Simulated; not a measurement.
Te$_{2}$Mo

```yaml
crystal:
  lattice:
    - [3.40957, 0.00000, 0.00000]
    - [-1.70478, 2.95277, 0.00000]
    - [0.00000, 0.00000, 7.37728]
  atoms:
    - { symbol: Te, position: [0.33333, 0.66667, 0.75500] }
    - { symbol: Te, position: [0.33333, 0.66667, 0.24500] }
    - { symbol: Mo, position: [0.00000, 0.00000, 0.00000] }
```

Space group P-6m2; a structure from a database of computed crystals, not necessarily the ambient phase; computed without spin polarisation.

Method: DFT LDA+D3(BJ), scalar-relativistic, plane waves, PAW.

The density is the valence pseudo-density of a PAW calculation; it isn't the true density close to the nuclei.

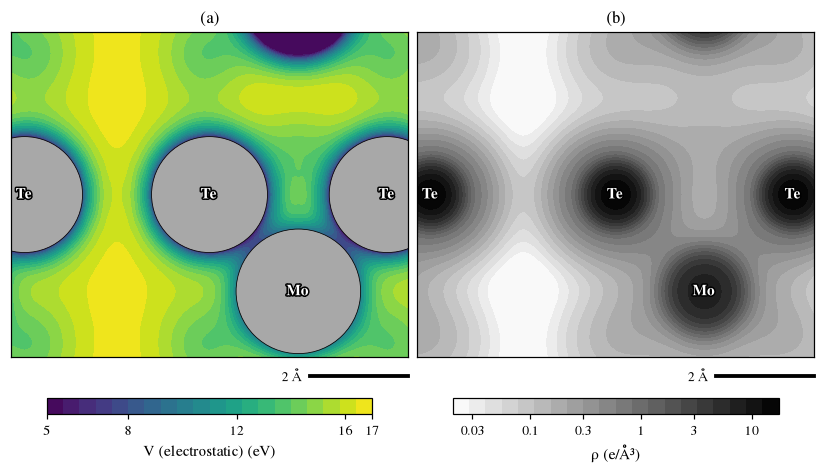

Figure 1. (a) electrostatic potential energy of an electron; (b) valence pseudo-density on the (110) plane of the conventional cell. Grey discs cover the atomic cores in the potential map.

### Read the bonding off the picture.

- Atoms in the plane: Te and Mo.
- Te–Mo (2.67 Å): ρ at the midpoint is about 0.48 e/Å³.
- Between the atoms the lowest density in this plane is 0.01 e/Å³.
- Outside the cores the potential energy rises away from the atoms and is highest about 2.6 Å from the nearest atoms; its zero is arbitrary.

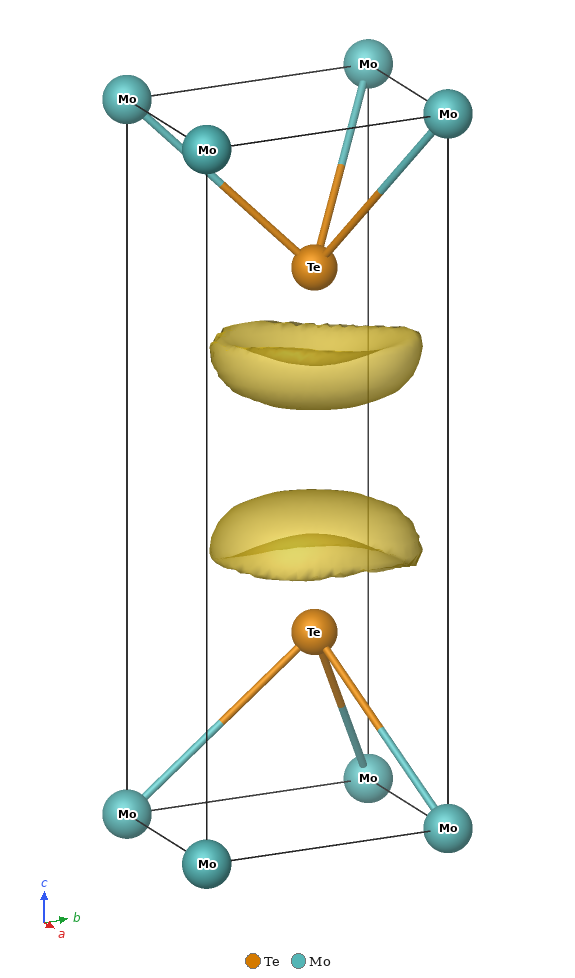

Figure 2. Isosurface of the electron localisation function at 0.65 (yellow), seen slightly off an axis. Core shells and regions of very low density are left out. Sticks mark near contacts.

### What do the ELF domains correspond to?

At this value the surface marks out two lobes on Te, pointing away from the bonds (lone pairs), counted in one cell of 3 atoms. Any copies at cell faces, edges or corners count once. Along the contacts the grid gives the following. Te–Mo (2.67 Å): the ELF is about 0.55 at the midpoint.

### Metal or insulator at this level of theory?

It is gapped, with a Kohn–Sham gap of 0.86 eV on the k-point mesh (the band edges may lie off the mesh, which would make the gap smaller).

Time and hardware: the LDA+D3(BJ) single point behind this (3 atoms in its input) needed 18 s of wall time on one thread of Arm Neoverse N1, with a peak memory of 0.33 GiB. The command was `dft run input.yaml --threads 1 --pin off --max-ram 2048MiB --backend cpu --events-out ev --progress --plain --runs-dir out`. The host was shared, and the program was a development build.
